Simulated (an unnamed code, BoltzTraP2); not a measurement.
**RbBr: deformation potentials from strained cells**

Aim: how do the band edges of RbBr move and split under small strains?

Program: the unnamed code. Level of theory: DFT LDA, scalar-relativistic, plane waves, PAW. Results are calculated unless marked as measured.

The database entry behind the starting cell differs from later determinations by our own check (about 0.5 % short), so it need not match the best structure at ambient conditions.

## (1) The starting structure

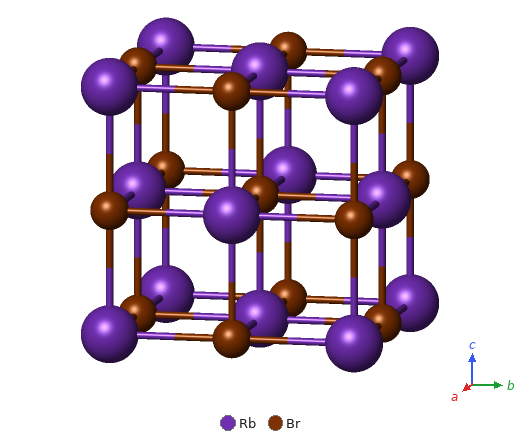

The cell as given, slightly off an axis (rubidium purple, bromine brown). This picture shows the conventional cell, with its axes. Some periodic images of atoms are drawn too.

As a file:

```cif
data_structure
_symmetry_space_group_name_H-M 'P 1'
_symmetry_Int_Tables_number 1
_cell_length_a 4.8465
_cell_length_b 4.8465
_cell_length_c 4.8465
_cell_angle_alpha 60.000
_cell_angle_beta 60.000
_cell_angle_gamma 60.000
_cell_volume 80.50
loop_
_atom_site_label
_atom_site_type_symbol
_atom_site_fract_x
_atom_site_fract_y
_atom_site_fract_z
_atom_site_occupancy
Rb1 Rb 0.00000 0.00000 0.00000 1
Br2 Br 0.50000 0.50000 0.50000 1
```

## (2) The cell as tabulated

The cell keeps its given size, so that the results do not carry the functional's error in volume. Symmetry or small forces leave the ions in place.

Input file input.yaml:

```yaml
crystal:
  lattice:
    - [0.0, 3.427, 3.427]
    - [3.427, 0.0, 3.427]
    - [3.427, 3.427, 0.0]
  atoms:
    - { symbol: Rb, position: [0.0, 0.0, 0.0] }
    - { symbol: Br, position: [0.5, 0.5, 0.5] }
kpoints:
  mp_grid: { grid: [6, 6, 6] }
hamiltonian:
  xc: lda
scf:
  occupations: { method: gaussian, width: 0.02 }
output:
  forces: true
  stress: true
  eigenvalues: true
  populations: true
```

On the command line:

```console
$ dft run input.yaml --threads 2 --pin off --max-ram 5120MiB --backend cpu --events-out ev --progress --plain --runs-dir out
```

Numbers of over 12 decimals in the logs are rounded to 6 here.

Output:

```text
Engine: dft, aarch64-unknown-linux-gnu
Pseudopotentials: kind: paw
Pseudopotential: Rb, paw, valence charge 9, recommended cutoff 420 eV (normal), Rb.paw
Pseudopotential: Br, paw, valence charge 7, recommended cutoff 420 eV (normal), Br.paw
Functional definition: SPW92
  exchange = slater_x
  correlation = pw_c
Crystal: 2 atoms, lattice volume = 80.496 Å³
Basis set: ecut = 420 eV, 1591 PW (Γ)
[...]
k-point 1: bands = [... 4 lower, -7.4840, 0.5949, 0.8281, 0.8281, 5.5433, 7.8069, 8.2999, 8.2999]
  k-point 2: bands = [... 4 lower, -7.4644, 0.0837, 0.6427, 0.6427, 6.8150, 7.9354, 9.2207, 9.2207]
  k-point 15: bands = [... 4 lower, -7.5017, 0.4875, 0.4917, 0.6497, 6.9434, 8.4790, 8.6037, 9.6358]
--- Löwdin populations: 2 sites ---
  site symbol       q [e]
     0     Rb      8.2882
     1     Br      7.6511
  spilling = 0.003797 (of n_electrons = 16.000000)
[key lines of the parts left out:]
SCF converged after 6 iterations
Free energy (F): -5868.100143 eV
Fermi energy:    2.902536 eV
P = ⅓ Tr σ = -1.2296 GPa (-12.296 kbar)
```

Run time: 0.66 s. Hardware: 2 threads of Arm Neoverse V2, shared host; peak memory 0.29 GiB; 1.2 s of CPU time.

This step gave:

- free energy: -5868.1001 eV
- pressure: -1.230 GPa
- energy per atom: -2934.0501 eV
- volume per atom: 40.25 Å³
- VBM k: 0, 0, 0
- CBM k: 0, 0, 0
- gap on the ground-state mesh: 3.950 eV
- direct gap on the ground-state mesh: 3.950 eV

At this level the gap is 3.95 eV on the k-mesh of the self-consistent run, which can miss the band edges.

## (3) Effective masses

Central differences along 13 directions give the curvature at each extremum. Two step lengths are used, which the caption names.

input.yaml, the sections that differ from step 2:

```yaml
scf:
  occupations: { method: gaussian, width: 0.01 }
  n_extra_bands: 8
output:
  eigenvalues: true
  eigenstates:
    kpoints:
      - [0.0, 0.0, 0.0]
      - [0.0, 0.004363392, 0.004363392]
      - [0.004363392, 0.0, 0.004363392]
      - [0.004363392, 0.004363392, 0.0]
      - [0.003085384, 0.003085384, 0.006170768]
      - [-0.003085384, 0.003085384, 0.0]
      - [0.003085384, 0.006170768, 0.003085384]
      - [-0.003085384, 0.0, 0.003085384]
      [... 98 more points cut here ...]
checkpoint:
  read: start.run
  write: ck
  compress: false
  write_wavefunctions: false
  write_every: 100000
# crystal, kpoints, hamiltonian: as in step 2
```

Output:

```text
[...]
Crystal: 2 atoms, lattice volume = 80.496 Å³
Basis set: ecut = 420 eV, 1591 PW (Γ)
Bands: 16, of which v1, the nominal top of the filled ones, is band 8 counted from 1 (7 counted from 0)
Symmetry: 48 space group operations
[...]
k-points: 16 of 216
[...]
--- Band table (eV; the first three rows and the last of 16) ---
  k-point 0: bands = [... 4 lower, -7.4939, 0.9277, 0.9277, 0.9277, 4.8773, 7.9691, 7.9691, 7.9691, ... 4 higher]
  k-point 1: bands = [... 4 lower, -7.4840, 0.5949, 0.8281, 0.8281, 5.5433, 7.8069, 8.2999, 8.2999, ... 4 higher]
  k-point 2: bands = [... 4 lower, -7.4644, 0.0837, 0.6427, 0.6427, 6.8150, 7.9354, 9.2207, 9.2207, ... 4 higher]
  k-point 15: bands = [... 4 lower, -7.5017, 0.4875, 0.4917, 0.6497, 6.9434, 8.4790, 8.6037, 9.6358, ... 4 higher]
[key lines of the parts left out:]
SCF converged after 2 iterations
Free energy (F): -5868.100143 eV
Fermi energy:    2.902494 eV
```

The job ended after 3.8 s (2 threads; peak memory 0.32 GiB; 7 s of CPU time).

This step gave:

```yaml
gap: 3.950 eV
least_direct_gap_at_the_extrema: 3.950 eV
```

Principal masses from central differences at 0.008 and 0.03 1/Å; none where several bands meet, where no mass tensor could be fitted or where the gap at the point is too small for a parabola. Band extrema:

| band | point | k1 | k2 | k3 | valleys in the zone | degeneracy | E - E_VBM (eV) | direct gap there (eV) | m1 (m_e) | m2 (m_e) | m3 (m_e) | DOS mass of one valley (m_e) | conductivity mass (m_e) | non-parabolicity (1/eV) |
| --- | --- | --- | --- | --- | --- | --- | --- | --- | --- | --- | --- | --- | --- | --- |
| conduction | Γ | 0 | 0 | 0 | 1 | 1 | 3.95 | 3.95 | 0.352 | 0.352 | 0.352 | 0.352 | 0.352 | - |
| valence | Γ | 0 | 0 | 0 | 1 | 3 | 0 | 3.95 | - | - | - | - | - | - |

The refined gap is 3.950 eV, within a few meV of the value on the ground-state mesh. The valence top is threefold here, which spin–orbit coupling would split.

## (4) Strained cell: uniform, +0.5 %

Uniform scaling of the cell gives the volume potentials and the stiffness against it.

The cell differs from the one that the last finished run ended in (a 4.847 → 4.871 Å, b 4.847 → 4.871 Å, c 4.847 → 4.871 Å).

input.yaml, the sections that differ from step 3:

```yaml
crystal:
  lattice:
    - [0.0, 3.444135, 3.444135]
    - [3.444135, 0.0, 3.444135]
    - [3.444135, 3.444135, 0.0]
  atoms:
    - { symbol: Rb, position: [0.0, 0.0, 0.0] }
    - { symbol: Br, position: [0.5, 0.5, 0.5] }
output:
  forces: true
  stress: true
  eigenvalues: true
  eigenstates: { kpoints: [[0.0, 0.0, 0.0], [0.0, 0.0, 0.0]] }
  write_potential: true
  volumetric_format: npy
# kpoints, hamiltonian, scf: as in step 3
# checkpoint: removed
```

Output:

```text
[...]
Crystal: 2 atoms, lattice volume = 81.709 Å³
Basis set: ecut = 420 eV, 1639 PW (Γ)
Bands: 16, of which v1, the nominal top of the filled ones, is band 8 counted from 1 (7 counted from 0)
Symmetry: 48 space group operations
[...]
k-points: 16 of 216
[...]
k-point 0: bands = [... 4 lower, -7.6228, 0.8277, 0.8277, 0.8277, 4.7421, 7.8655, 7.8655, 7.8655, ... 4 higher]
  k-point 1: bands = [... 4 lower, -7.6139, 0.5038, 0.7320, 0.7320, 5.3975, 7.7011, 8.1914, 8.1914, ... 4 higher]
  k-point 2: bands = [... 4 lower, -7.5963, 0.0050, 0.5534, 0.5534, 6.6634, 7.8083, 9.0979, 9.0979, ... 4 higher]
  k-point 15: bands = [... 4 lower, -7.6308, 0.3915, 0.4036, 0.5525, 6.8449, 8.3147, 8.4673, 9.4746, ... 4 higher]
[key lines of the parts left out:]
SCF converged after 6 iterations
Free energy (F): -5868.090180 eV
Fermi energy:    2.784903 eV
P = ⅓ Tr σ = -1.3971 GPa (-13.971 kbar)
```

Elapsed: 0.87 s, on 2 threads; peak memory 0.29 GiB.

From the run's Fermi level; bands 1 to 8 are filled. Levels at the listed points:

| k1 | k2 | k3 | band 6 (eV) | band 7 (eV) | band 8 (eV) | band 9 (eV) | band 10 (eV) | band 11 (eV) |
| --- | --- | --- | --- | --- | --- | --- | --- | --- |
| 0 | 0 | 0 | -1.957 | -1.957 | -1.957 | 1.957 | 5.081 | 5.081 |
| 0 | 0 | 0 | -1.957 | -1.957 | -1.957 | 1.957 | 5.081 | 5.081 |

The pressure is -1.40 GPa.

The run ends at a pressure of -1.40 GPa.

## (5) Strained cell: uniform, -0.5 %

The opposite sign, so that central differences cancel the even orders.

The cell differs from the one that the last finished run ended in (a 4.871 → 4.822 Å, b 4.871 → 4.822 Å, c 4.871 → 4.822 Å).

Changes to input.yaml since step 4:

```diff
@@ -2,5 +2,5 @@
   lattice:
-    - [0.0, 3.444135, 3.444135]
-    - [3.444135, 0.0, 3.444135]
-    - [3.444135, 3.444135, 0.0]
+    - [0.0, 3.409865, 3.409865]
+    - [3.409865, 0.0, 3.409865]
+    - [3.409865, 3.409865, 0.0]
   atoms:
```

Output:

```text
[...]
Crystal: 2 atoms, lattice volume = 79.294 Å³
Basis set: ecut = 420 eV, 1471 PW (Γ)
Bands: 16, of which v1, the nominal top of the filled ones, is band 8 counted from 1 (7 counted from 0)
Symmetry: 48 space group operations
[...]
k-points: 16 of 216
[...]
k-point 0: bands = [... 4 lower, -7.3629, 1.0302, 1.0302, 1.0302, 5.0160, 8.0746, 8.0746, 8.0746, ... 4 higher]
  k-point 1: bands = [... 4 lower, -7.3519, 0.6885, 0.9267, 0.9267, 5.6927, 7.9147, 8.4104, 8.4104, ... 4 higher]
  k-point 2: bands = [... 4 lower, -7.3301, 0.1643, 0.7342, 0.7342, 6.9693, 8.0656, 9.3457, 9.3457, ... 4 higher]
  k-point 15: bands = [... 4 lower, -7.3704, 0.5820, 0.5864, 0.7497, 7.0437, 8.6466, 8.7426, 9.8002, ... 4 higher]
[key lines of the parts left out:]
SCF converged after 6 iterations
Free energy (F): -5868.108685 eV
Fermi energy:    3.023152 eV
P = ⅓ Tr σ = -1.0458 GPa (-10.458 kbar)
```

The job ended after 0.86 s (2 threads; peak memory 0.29 GiB; 1.6 s of CPU time).

From the run's Fermi level; bands 1 to 8 are filled. Levels at the listed points:

| k1 | k2 | k3 | band 6 (eV) | band 7 (eV) | band 8 (eV) | band 9 (eV) | band 10 (eV) | band 11 (eV) |
| --- | --- | --- | --- | --- | --- | --- | --- | --- |
| 0 | 0 | 0 | -1.993 | -1.993 | -1.993 | 1.993 | 5.051 | 5.051 |
| 0 | 0 | 0 | -1.993 | -1.993 | -1.993 | 1.993 | 5.051 | 5.051 |

The pressure is -1.05 GPa.

The run ends at a pressure of -1.05 GPa.

## (6) Strained cell: along z, +0.5 %

A stretch along z lowers the symmetry: it can split degenerate edges and shift valleys on the z axis against those on x and y.

The cell differs from the one that the last finished run ended in (a 4.822 → 4.859 Å, b 4.822 → 4.859 Å, c 4.822 → 4.847 Å).

Changes to input.yaml since step 5:

```diff
@@ -2,5 +2,5 @@
   lattice:
-    - [0.0, 3.409865, 3.409865]
-    - [3.409865, 0.0, 3.409865]
-    - [3.409865, 3.409865, 0.0]
+    - [0.0, 3.427, 3.444135]
+    - [3.427, 0.0, 3.444135]
+    - [3.427, 3.427, 0.0]
   atoms:
```

Output:

```text
[...]
Crystal: 2 atoms, lattice volume = 80.898 Å³
Basis set: ecut = 420 eV, 1599 PW (Γ)
Bands: 16, of which v1, the nominal top of the filled ones, is band 8 counted from 1 (7 counted from 0)
Symmetry: 16 space group operations
[...]
k-points: 30 of 216
[...]
k-point 0: bands = [... 4 lower, -7.5361, 0.8905, 0.8960, 0.8960, 4.8319, 7.9144, 7.9446, 7.9446, ... 4 higher]
  k-point 1: bands = [... 4 lower, -7.5274, 0.5644, 0.7947, 0.7971, 5.4943, 7.7714, 8.2549, 8.2726, ... 4 higher]
  k-point 2: bands = [... 4 lower, -7.5084, 0.0573, 0.6126, 0.6129, 6.7641, 7.8928, 9.1734, 9.1859, ... 4 higher]
  k-point 29: bands = [... 4 lower, -7.6124, 0.3900, 0.7327, 0.7327, 6.2128, 7.6618, 9.6723, 9.9512, ... 4 higher]
[key lines of the parts left out:]
SCF converged after 6 iterations
Free energy (F): -5868.096882 eV
Fermi energy:    2.863930 eV
P = ⅓ Tr σ = -1.2860 GPa (-12.860 kbar)
```

The job ended after 1.3 s (2 threads; peak memory 0.31 GiB).

From the run's Fermi level; bands 1 to 8 are filled. Levels at the listed points:

```
k1  k2  k3  band 6 (eV)  band 7 (eV)  band 8 (eV)  band 9 (eV)  band 10 (eV)  band 11 (eV)
 0   0   0       -1.974       -1.968       -1.968        1.968         5.051         5.081
 0   0   0       -1.974       -1.968       -1.968        1.968         5.051         5.081
```

The run ends at a pressure of -1.29 GPa.

## (7) Strained cell: along z, -0.5 %

The same strain reversed: the difference of the two runs gives the linear term.

The cell differs from the one that the last finished run ended in (a 4.859 → 4.834 Å, b 4.859 → 4.834 Å, γ 59.8 → 60.2°).

Changes to input.yaml since step 6:

```diff
@@ -2,4 +2,4 @@
   lattice:
-    - [0.0, 3.427, 3.444135]
-    - [3.427, 0.0, 3.444135]
+    - [0.0, 3.427, 3.409865]
+    - [3.427, 0.0, 3.409865]
     - [3.427, 3.427, 0.0]
```

Output:

```text
[...]
Crystal: 2 atoms, lattice volume = 80.093 Å³
Basis set: ecut = 420 eV, 1519 PW (Γ)
Bands: 16, of which v1, the nominal top of the filled ones, is band 8 counted from 1 (7 counted from 0)
Symmetry: 16 space group operations
[...]
k-points: 30 of 216
[...]
k-point 0: bands = [... 4 lower, -7.4498, 0.9596, 0.9596, 0.9657, 4.9232, 7.9940, 7.9940, 8.0246, ... 4 higher]
  k-point 1: bands = [... 4 lower, -7.4401, 0.6259, 0.8594, 0.8621, 5.5926, 7.8426, 8.3277, 8.3458, ... 4 higher]
  k-point 2: bands = [... 4 lower, -7.4197, 0.1103, 0.6729, 0.6732, 6.8660, 7.9785, 9.2560, 9.2685, ... 4 higher]
  k-point 29: bands = [... 4 lower, -7.5302, 0.4692, 0.7916, 0.7916, 6.2609, 7.7762, 9.8149, 10.0522, ... 4 higher]
[key lines of the parts left out:]
SCF converged after 6 iterations
Free energy (F): -5868.103047 eV
Fermi energy:    2.944426 eV
P = ⅓ Tr σ = -1.1689 GPa (-11.689 kbar)
```

It took 1.3 s on 2 threads; peak memory 0.31 GiB; 2.5 s of CPU time.

From the run's Fermi level; bands 1 to 8 are filled. Levels at the listed points:

```csv
k1,k2,k3,band 6 (eV),band 7 (eV),band 8 (eV),band 9 (eV),band 10 (eV),band 11 (eV)
0,0,0,-1.985,-1.985,-1.979,1.979,5.05,5.05
0,0,0,-1.985,-1.985,-1.979,1.979,5.05,5.05
```

The run ends at a pressure of -1.17 GPa.

(Part 1 of 2 ends here.)

[Launcher and loader lines and one remark on files are left out of these logs.]

[Logs are printed without paths, hosts, clocks, repeated set-up lines and the standing remarks that a program may print on its own settings, such as how far it seeks lower states.]

[Hosts, paths, dates, database ids (printed as entryN), source tags and the programs' standing remarks are cut or masked in the printed files.]
